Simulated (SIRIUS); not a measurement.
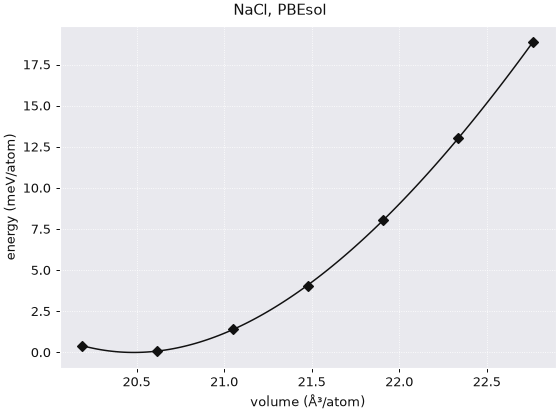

The figure shows the energy against volume for NaCl, space group Pm-3m (No. 221).

Structure:
```yaml
crystal:
  lattice:
    - [3.50219, 0.00000, 0.00000]
    - [0.00000, 3.50219, 0.00000]
    - [0.00000, 0.00000, 3.50219]
  atoms:
    - { symbol: Cl, position: [0.50000, 0.50000, 0.50000] }
    - { symbol: Na, position: [0.00000, 0.00000, 0.00000] }
```

Calculation (SIRIUS 7.12.0): all-electron LAPW DFT, no spin polarisation; energies at scaled volumes of the given cell, shape and fractions fixed, counted from the fit's minimum, third-order Birch-Murnaghan fit. Level: PBEsol.

k mesh 8×8×8; occupations Fermi–Dirac; smearing width 0.05 eV; potentials all electron FP LAPW; program settings basis apw+lo standard, gk cutoff 3.41 1/bohr, pw cutoff 20 1/bohr.

This calculation gives: equilibrium volume 20.48 Å³/atom and bulk modulus 30.3 GPa.

Now the level changes from PBEsol to PBE. What happens?

The equilibrium volume rises from 20.48 to 21.55 Å³/atom (+5.2 %) and the bulk modulus falls from 30.3 to 25.7 GPa (−15 %).

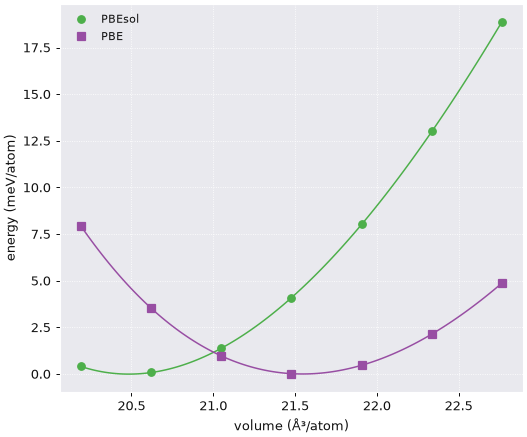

The two results together.

V0 and the bulk modulus come from third-order Birch–Murnaghan fits.

Wall-clock times with 2 atoms in the input: PBE equation of state, 4.1 min on one thread of Arm Neoverse V1; PBEsol equation of state, 8.1 min on one thread of Intel Xeon at 2.5 GHz (Skylake/Cascade Lake). Each time covers all that its run computed. The hosts were shared with other jobs, which can slow a run.
